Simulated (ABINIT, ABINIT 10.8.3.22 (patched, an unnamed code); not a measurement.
# KZnF3 (Pm-3m): one start, several treatments of the self-energy

Wanted: the gap of KZnF3 (Pm-3m) under several approximations, with cost.

Method: LDA and many-body steps on it, plane waves, in ABINIT 10.8.3.22 (patched build).

### Step 1. Set-up

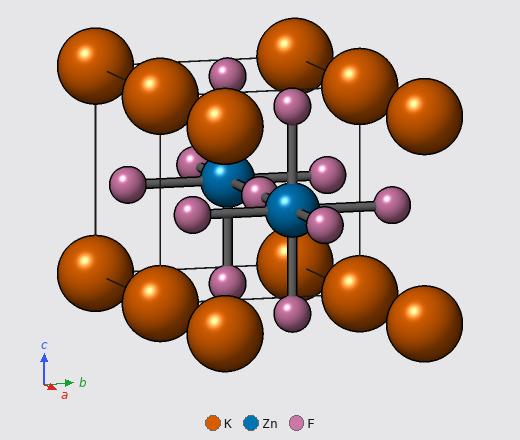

The starting structure, seen slightly off an axis (potassium orange, zinc blue, fluorine pink). 2×1×1 cells are drawn. Some periodic images of atoms are drawn too.

The cell and positions come from the Crystallography Open Database and are kept as given unless a step says otherwise.

### Step 2. Empty states on the mesh, 2×2×2 mesh, 144 bands

This step: ABINIT 10.8.3.22 (patched build); DFT, LDA, plane waves, norm-conserving pseudopotentials.

The sums over transitions need many empty states on a uniform mesh; this step solves for them.

Contents of run.abi:

```
acell 3*1.0 Angstrom
rprim 
  4.050000000000 0.000000000000 0.000000000000
  0.000000000000 4.050000000000 0.000000000000
  0.000000000000 0.000000000000 4.050000000000
ntypat 3
znucl 19 30 9
natom 5
typat 1 2 3 3 3
xred 
  0.000000000000 0.000000000000 0.000000000000
  0.500000000000 0.500000000000 0.500000000000
  0.500000000000 0.500000000000 0.000000000000
  0.000000000000 0.500000000000 0.500000000000
  0.500000000000 0.000000000000 0.500000000000
pp_dirpath "pseudos"
pseudos "K.upf, Zn.upf, F.upf"
ecut 36
ngkpt 2 2 2
nshiftk 1
shiftk 0 0 0
kptopt 1
chksymbreak 0
iscf -2
irdden 1
istwfk *1
nband 144
nbdbuf 12
tolwfr 1e-09
nstep 60
prtvol 0
indata_prefix "in"
outdata_prefix "out"
tmpdata_prefix "tmp"
```

Run with:

```
> abinit run.abi > log
```

Numbers of over 12 decimals in the logs are rounded to 6 here.

Log:

```text
.Version 10.8.3.22 of ABINIT. v10.8.2 released Aug 2026.

 Symmetries : space group Pm -3 m (#221); Bravais cP (primitive cubic)
[... echo of the input left out ...]
== DATASET  1 ==================================================================
-   mpi_nproc: 1, omp_nthreads: -1 (-1 if OMP is not activated)

--- !DatasetInfo
iteration_state: {dtset: 1, }
dimensions: {natom: 5, nkpt: 4, mband: 144, nsppol: 1, nspinor: 1, nspden: 1, mpw: 4680, }
cutoff_energies: {ecut:  36.0, pawecutdg:  -1.0, }
[...]
2.90376    2.90376    2.90376    2.92064    2.92845    2.92845    2.94036    2.94036
   2.94036    2.97393    2.97393    2.97393    3.02374    3.02374    3.02378    3.07942
 prteigrs : prtvol=0 or 1, do not print more k-points.

== END DATASET(S) ==============================================================
================================================================================

 -outvars: echo values of variables after computation  --------
            nband         144
             nkpt           4
          spgroup         221
 [... the other variables as echoed above ...]

 Calculation completed.
```

Elapsed: 89 s, on 1 MPI rank of Arm Neoverse V1, shared host; peak memory 0.12 GiB.

This step gave:

* gap: 3.736 eV
* k of the valence top: 0.5, 0.5, 0.5
* k of the conduction bottom: 0, 0, 0
* least direct gap: 5.433 eV
* k points computed: 4
* lowest point of the top converged band, above the valence top: 73.1358 eV

On this mesh the gap is 3.736 eV.

The density comes from a self-consistent run that is not shown.

### Step 3. Screening, 2×2×2 mesh, 69 bands, screening to 114.3 eV

The RPA dielectric matrix is built and inverted for each q.

This step: RPA screening on LDA, plane waves, norm-conserving pseudopotentials.

run.abi, as its differences from that of step 2:

```diff
@@ -23,10 +23,11 @@
 chksymbreak 0
-iscf -2
-irdden 1
 istwfk *1
-nband 144
-nbdbuf 12
-tolwfr 1e-09
-nstep 60
-prtvol 0
+occopt 1
+irdwfk 1
+optdriver 3
+nband 69
+ecuteps 4.2
+inclvkb 2
+awtr 1
+symchi 1
 indata_prefix "in"
```

Run with:

```
> abinit run.abi > log
```

Log:

```text
.Version 10.8.3.22 of ABINIT. v10.8.2 released Aug 2026.

 Symmetries : space group Pm -3 m (#221); Bravais cP (primitive cubic)
[... echo of the input left out ...]
== DATASET  1 ==================================================================
-   mpi_nproc: 1, omp_nthreads: -1 (-1 if OMP is not activated)

--- !DatasetInfo
iteration_state: {dtset: 1, }
dimensions: {natom: 5, nkpt: 4, mband: 69, nsppol: 1, nspinor: 1, nspden: 1, mpw: 4680, }
cutoff_energies: {ecut:  36.0, pawecutdg:  -1.0, }
electrons: {nelect:   5.00000000E+01, charge:   0.00000000E+00, occopt:   1.00000000E+00, tsmear:   1.00000000E-02, }

 SCREENING: Calculation of the susceptibility and dielectric matrices

 Based on a program developped by R.W. Godby, V. Olevano, G. Onida, and L. Reining.
 Incorporated in ABINIT by V. Olevano, G.-M. Rignanese, and M. Torrent.
.Using double precision arithmetic ; gwpc =  8

[... cell and pseudopotentials left out ...]
--------------------------------------------------------------------------------

 ==== K-mesh for the wavefunctions ====
 Number of points in the irreducible wedge :     4
[... list of points left out ...]
 Together with 48 symmetry operations and time-reversal symmetry
 yields     8 points in the full Brillouin Zone.

 ==== Q-mesh for the screening function ====
 Number of points in the irreducible wedge :     4
[... list of points left out ...]
 Together with 48 symmetry operations and time-reversal symmetry
 yields     8 points in the full Brillouin Zone.

 setmesh: FFT mesh size selected  =    27x   27x   27
          total number of points  =        19683

 vcoul_init : cutoff-mode = AUXILIARY_FUNCTION
 q-points for optical limit:   1
     1)      0.000010    0.000020    0.000030

- screening: taking advantage of time-reversal symmetry
- Maximum band index for partially occupied states nbvw = 25
- Remaining bands to be divided among processors   nbcw = 44
- Number of bands treated by each node ~44

 Number of electrons calculated from density =   50.0000; Expected =   50.0000
 average of density, n =  0.111534
 r_s =    1.2887
 omega_plasma =   32.2151 [eV]

 calculating chi0 at frequencies [eV] :
  1    0.000000E+00    0.000000E+00
  2    0.000000E+00    3.221512E+01

--------------------------------------------------------------------------------
  q-point number  1        q = ( 0.000000, 0.000000, 0.000000) [r.l.u.]
--------------------------------------------------------------------------------
[... chi0 elements left out ...]
 For q-point:  0.000010 0.000020 0.000030
  dielectric constant =   2.3991
  dielectric constant without local fields =   2.5319

  Average fulfillment of the sum rule on Im[epsilon] for q-point    1 :     26.73  [%]
[... wings left out ...]
  q-point number  2        q = ( 0.500000, 0.000000, 0.000000) [r.l.u.]
--------------------------------------------------------------------------------
[... chi0 elements left out ...]
  Average fulfillment of the sum rule on Im[epsilon] for q-point    2 :     33.20  [%]

 [... 2 further q-points ...]
```

Wall time 22 s (1 MPI rank); peak memory 0.24 GiB.

This step gave:

- ε∞ with local fields, on this mesh, along the program's q direction: 2.399
- the same without local fields: 2.532
- plasma frequency: 32.22 eV
- plane waves in the screening matrix: 179

Local fields lower ε∞ by 5 %. On a Γ-centred mesh this coarse the value itself is usually too large, while a short band sum pulls it down.

### Step 4. G0W0, Godby-Needs plasmon pole

The self-energy is evaluated for the states that the input lists, and the levels follow from it, in one-shot runs by the linearised quasiparticle equation.

This step: G0W0 on LDA, plane waves, norm-conserving pseudopotentials.

run.abi, as its differences from that of step 3:

```diff
@@ -26,8 +26,17 @@
 irdwfk 1
-optdriver 3
+optdriver 4
 nband 69
+gwcalctyp 0
+ecutsigx 36
+symsigma 1
+nkptgw 2
+kptgw 
+  0.5000000000 0.5000000000 0.5000000000
+  0.0000000000 0.0000000000 0.0000000000
+bdgw 
+  24 28
+  23 28
 ecuteps 4.2
-inclvkb 2
-awtr 1
-symchi 1
+irdscr 1
+ppmodel 1
 indata_prefix "in"
```

Run with:

```
> abinit run.abi > log
```

Log:

```text
.Version 10.8.3.22 of ABINIT. v10.8.2 released Aug 2026.

 Symmetries : space group Pm -3 m (#221); Bravais cP (primitive cubic)
[... echo of the input left out ...]
== DATASET  1 ==================================================================
-   mpi_nproc: 1, omp_nthreads: -1 (-1 if OMP is not activated)

--- !DatasetInfo
iteration_state: {dtset: 1, }
dimensions: {natom: 5, nkpt: 4, mband: 69, nsppol: 1, nspinor: 1, nspden: 1, mpw: 4680, }
cutoff_energies: {ecut:  36.0, pawecutdg:  -1.0, }
electrons: {nelect:   5.00000000E+01, charge:   0.00000000E+00, occopt:   1.00000000E+00, tsmear:   1.00000000E-02, }

 SIGMA: Calculation of the GW corrections

 Based on a program developped by R.W. Godby, V. Olevano, G. Onida, and L. Reining.
 Incorporated in ABINIT by V. Olevano, G.-M. Rignanese, and M. Torrent.
.Using double precision arithmetic ; gwpc =  8

[... cell and pseudopotentials left out ...]
--------------------------------------------------------------------------------

 ==== K-mesh for the wavefunctions ====
 Number of points in the irreducible wedge :     4
[... list of points left out ...]
 Together with 48 symmetry operations and time-reversal symmetry
 yields     8 points in the full Brillouin Zone.

 ==== Q-mesh for screening function ====
 Number of points in the irreducible wedge :     4
[... list of points left out ...]
 Together with 48 symmetry operations and time-reversal symmetry
 yields     8 points in the full Brillouin Zone.

 vcoul_init : cutoff-mode = AUXILIARY_FUNCTION
 q-points for optical limit:   1
     1)      0.000010    0.000020    0.000030
 setmesh: FFT mesh size selected  =    45x   45x   45
          total number of points  =        91125

 Number of electrons calculated from density =   50.0000; Expected =   50.0000
 average of density, n =  0.111534
 r_s =    1.2887
 omega_plasma =   32.2151 [eV]

 === KS Band Gaps ===
  >>>> For spin  1
   Minimum direct gap =   5.4333 [eV], located at k-point      :   0.0000  0.0000  0.0000
   Fundamental gap    =   3.7358 [eV], Top of valence bands at :   0.5000  0.5000  0.5000
                                       Bottom of conduction at :   0.0000  0.0000  0.0000
 SIGMA fundamental parameters:
 PLASMON POLE MODEL  1
 number of plane-waves for SigmaX                 4625
 number of plane-waves for SigmaC and W            179
 number of plane-waves for wavefunctions          4625
 number of bands                                    69
 number of independent spin polarizations            1
 number of spinorial components                      1
 number of k-points in IBZ                           4
 number of q-points in IBZ                           4
 number of symmetry operations                      48
 number of k-points in BZ                            8
 number of q-points in BZ                            8
 number of frequencies for dSigma/dE                 9
 frequency step for dSigma/dE [eV]                0.25
 number of omega for Sigma on real axis              0
 max omega for Sigma on real axis  [eV]           0.00
 zcut for avoiding poles [eV]                     0.10

 EPSILON^-1 parameters (SCR file):
 dimension of the eps^-1 matrix on file            179
 dimension of the eps^-1 matrix used               179
 number of plane-waves for wavefunctions          4625
 number of bands                                    69
 number of q-points in IBZ                           4
 number of frequencies                               2
 number of real frequencies                          1
 number of imag frequencies                          1

 matrix elements of self-energy operator (all in [eV])

 Perturbative Calculation

--- !SelfEnergy_ee
iteration_state: {dtset: 1, }
kpoint     : [   0.500,    0.500,    0.500, ]
spin       : 1
KS_gap     :    8.371
QP_gap     :   12.875
Delta_QP_KS:    4.504
data: !SigmaeeData |
     Band     E0 <VxcDFT>   SigX SigC(E0)      Z dSigC/dE  Sig(E)    E-E0       E
       24   1.578 -28.882 -36.326   5.287   0.820  -0.220 -30.650  -1.769  -0.191
       25   1.578 -28.882 -36.326   5.287   0.820  -0.220 -30.650  -1.769  -0.191
       26   9.949 -11.845  -5.795  -2.951   0.883  -0.133  -9.109   2.736  12.684
       27   9.949 -11.845  -5.795  -2.951   0.883  -0.133  -9.109   2.736  12.684
       28   9.949 -11.845  -5.795  -2.951   0.883  -0.133  -9.109   2.736  12.684

--- !SelfEnergy_ee
iteration_state: {dtset: 1, }
kpoint     : [   0.000,    0.000,    0.000, ]
spin       : 1
KS_gap     :    5.433
QP_gap     :    9.417
Delta_QP_KS:    3.984
data: !SigmaeeData |
     Band     E0 <VxcDFT>   SigX SigC(E0)      Z dSigC/dE  Sig(E)    E-E0       E
       23  -0.120 -22.302 -29.749   5.451   0.804  -0.244 -23.907  -1.605  -1.724
       24  -0.120 -22.302 -29.749   5.451   0.804  -0.244 -23.907  -1.605  -1.724
       25  -0.120 -22.302 -29.749   5.451   0.804  -0.244 -23.907  -1.605  -1.724
       26   5.314 -13.917  -8.336  -2.861   0.874  -0.144 -11.538   2.379   7.692
       27  10.205 -10.303  -4.442  -2.822   0.892  -0.121  -7.593   2.710  12.915
       28  10.205 -10.303  -4.442  -2.822   0.892  -0.121  -7.593   2.710  12.915

== END DATASET(S) ==============================================================
================================================================================

 -outvars: echo values of variables after computation  --------
           etotal      0.0000000000E+00
            nband          69
             nkpt           4
          spgroup         221
 [... the other variables as echoed above ...]

 Calculation completed.
```

Run time: 9.9 s. Hardware: 1 MPI rank; peak memory 0.28 GiB.

Numbers from this step:

| Item | Value |
| --- | --- |
| G0W0 gap on the points computed | 7.883 eV |
| starting gap on the mesh | 3.736 eV |
| k of the valence top | 0.5, 0.5, 0.5 |
| k of the conduction bottom | 0, 0, 0 |
| Z at the valence top | 0.82 |
| Z at the conduction bottom | 0.874 |
| least direct G0W0 gap on the computed points | 9.416 eV |

The gap on the mesh goes from 3.74 eV to 7.88 eV, a correction of +4.15 eV.

### Step 5. G0W0, Hybertsen-Louie plasmon pole

run.abi, as its differences from that of step 4:

```diff
@@ -40,3 +40,3 @@
 irdscr 1
-ppmodel 1
+ppmodel 2
 indata_prefix "in"
```

Run with:

```
> abinit run.abi > log
```

Log:

```text
.Version 10.8.3.22 of ABINIT. v10.8.2 released Aug 2026.

 Symmetries : space group Pm -3 m (#221); Bravais cP (primitive cubic)
[... echo of the input left out ...]
== DATASET  1 ==================================================================
-   mpi_nproc: 1, omp_nthreads: -1 (-1 if OMP is not activated)

--- !DatasetInfo
iteration_state: {dtset: 1, }
dimensions: {natom: 5, nkpt: 4, mband: 69, nsppol: 1, nspinor: 1, nspden: 1, mpw: 4680, }
cutoff_energies: {ecut:  36.0, pawecutdg:  -1.0, }
electrons: {nelect:   5.00000000E+01, charge:   0.00000000E+00, occopt:   1.00000000E+00, tsmear:   1.00000000E-02, }

 SIGMA: Calculation of the GW corrections

 Based on a program developped by R.W. Godby, V. Olevano, G. Onida, and L. Reining.
 Incorporated in ABINIT by V. Olevano, G.-M. Rignanese, and M. Torrent.
.Using double precision arithmetic ; gwpc =  8

[... cell and pseudopotentials left out ...]
--------------------------------------------------------------------------------

 ==== K-mesh for the wavefunctions ====
 Number of points in the irreducible wedge :     4
[... list of points left out ...]
 Together with 48 symmetry operations and time-reversal symmetry
 yields     8 points in the full Brillouin Zone.

 ==== Q-mesh for screening function ====
 Number of points in the irreducible wedge :     4
[... list of points left out ...]
 Together with 48 symmetry operations and time-reversal symmetry
 yields     8 points in the full Brillouin Zone.

 vcoul_init : cutoff-mode = AUXILIARY_FUNCTION
 q-points for optical limit:   1
     1)      0.000010    0.000020    0.000030
 setmesh: FFT mesh size selected  =    45x   45x   45
          total number of points  =        91125

 Number of electrons calculated from density =   50.0000; Expected =   50.0000
[...]
number of omega for Sigma on real axis              0
 max omega for Sigma on real axis  [eV]           0.00
 zcut for avoiding poles [eV]                     0.10

 EPSILON^-1 parameters (SCR file):
 dimension of the eps^-1 matrix on file            179
 dimension of the eps^-1 matrix used               179
 number of plane-waves for wavefunctions          4625
 number of bands                                    69
 number of q-points in IBZ                           4
 number of frequencies                               2
 number of real frequencies                          1
 number of imag frequencies                          1

 matrix elements of self-energy operator (all in [eV])

 Perturbative Calculation

--- !SelfEnergy_ee
iteration_state: {dtset: 1, }
kpoint     : [   0.500,    0.500,    0.500, ]
spin       : 1
KS_gap     :    8.371
QP_gap     :   13.537
Delta_QP_KS:    5.166
data: !SigmaeeData |
     Band     E0 <VxcDFT>   SigX SigC(E0)      Z dSigC/dE  Sig(E)    E-E0       E
       24   1.578 -28.882 -36.326   4.711   0.905  -0.104 -31.357  -2.475  -0.897
       25   1.578 -28.882 -36.326   4.711   0.905  -0.104 -31.357  -2.475  -0.897
       26   9.949 -11.845  -5.795  -3.141   0.925  -0.081  -9.154   2.691  12.640
[...]
--- !SelfEnergy_ee
iteration_state: {dtset: 1, }
kpoint     : [   0.000,    0.000,    0.000, ]
spin       : 1
KS_gap     :    5.433
QP_gap     :    9.841
Delta_QP_KS:    4.407
data: !SigmaeeData |
     Band     E0 <VxcDFT>   SigX SigC(E0)      Z dSigC/dE  Sig(E)    E-E0       E
[...]
27  10.205 -10.303  -4.442  -3.062   0.929  -0.077  -7.704   2.599  12.804
       28  10.205 -10.303  -4.442  -3.062   0.929  -0.077  -7.704   2.599  12.804

== END DATASET(S) ==============================================================
================================================================================

 -outvars: echo values of variables after computation  --------
           etotal      0.0000000000E+00
            nband          69
             nkpt           4
          spgroup         221
 [... the other variables as echoed above ...]

 Calculation completed.
```

It took 9.6 s on 1 MPI rank; peak memory 0.28 GiB.

This step gave:

| Item | Value |
| --- | --- |
| G0W0 gap on the points computed | 8.388 eV |
| starting gap on the mesh | 3.736 eV |
| k of the valence top | 0.5, 0.5, 0.5 |
| k of the conduction bottom | 0, 0, 0 |
| Z at the valence top | 0.905 |
| Z at the conduction bottom | 0.921 |
| least direct G0W0 gap on the computed points | 9.841 eV |

Against G0W0 in ABINIT (2×2×2 mesh, 69 bands, screening to 114.3 eV, Godby-Needs plasmon pole), the gap moves by +0.505 eV.

### Step 6. G0W0, von der Linden-Horsch plasmon pole

run.abi, as its differences from that of step 5:

```diff
@@ -40,3 +40,3 @@
 irdscr 1
-ppmodel 2
+ppmodel 3
 indata_prefix "in"
```

Run with:

```
> abinit run.abi > log
```

Log:

```text
.Version 10.8.3.22 of ABINIT. v10.8.2 released Aug 2026.

 Symmetries : space group Pm -3 m (#221); Bravais cP (primitive cubic)
[... echo of the input left out ...]
== DATASET  1 ==================================================================
-   mpi_nproc: 1, omp_nthreads: -1 (-1 if OMP is not activated)

--- !DatasetInfo
iteration_state: {dtset: 1, }
dimensions: {natom: 5, nkpt: 4, mband: 69, nsppol: 1, nspinor: 1, nspden: 1, mpw: 4680, }
cutoff_energies: {ecut:  36.0, pawecutdg:  -1.0, }
[...]
Band     E0 <VxcDFT>   SigX SigC(E0)      Z dSigC/dE  Sig(E)    E-E0       E
[...]
27  10.205 -10.303  -4.442  -2.969   0.939  -0.064  -7.586   2.717  12.922
       28  10.205 -10.303  -4.442  -2.969   0.939  -0.064  -7.586   2.717  12.922

== END DATASET(S) ==============================================================
================================================================================

 -outvars: echo values of variables after computation  --------
           etotal      0.0000000000E+00
            nband          69
             nkpt           4
          spgroup         221
 [... the other variables as echoed above ...]

 Calculation completed.
```

Wall time 6.4 s (1 MPI rank); peak memory 0.28 GiB.

This step gave:

| Quantity | Value |
| --- | --- |
| G0W0 gap on the points computed | 7.85 eV |
| starting gap on the mesh | 3.736 eV |
| k of the valence top | 0.5, 0.5, 0.5 |
| k of the conduction bottom | 0, 0, 0 |
| least direct G0W0 gap on the computed points | 9.569 eV |

Against G0W0 in ABINIT (2×2×2 mesh, 69 bands, screening to 114.3 eV, Godby-Needs plasmon pole), the gap moves by −0.033 eV.

[end of part 1 of 2]

[Paths, hosts, dates, memory and timing lines, banners, echoed tables and standing remarks are left out of the program output.]

[Logs are printed without paths, hosts, clocks, repeated set-up lines and the standing remarks that a program may print on its own settings, such as how far it seeks lower states.]

[Runs of the session that timed out or met a known fault of the program may be left out.]

[Hosts, paths, dates, database ids (printed as entryN), source tags and the programs' standing remarks are cut or masked in the printed files.]

[G0W0 gaps are taken among the corrected bands and points alone; a level outside them can change the order at an edge.]

[Where the unnamed code stands beside ABINIT at settings called matched, ABINIT's density can come from a denser mesh and the files from another edition; pairs whose starting gaps differed by over 0.03 eV were left out, so agreement reads better than it is.]
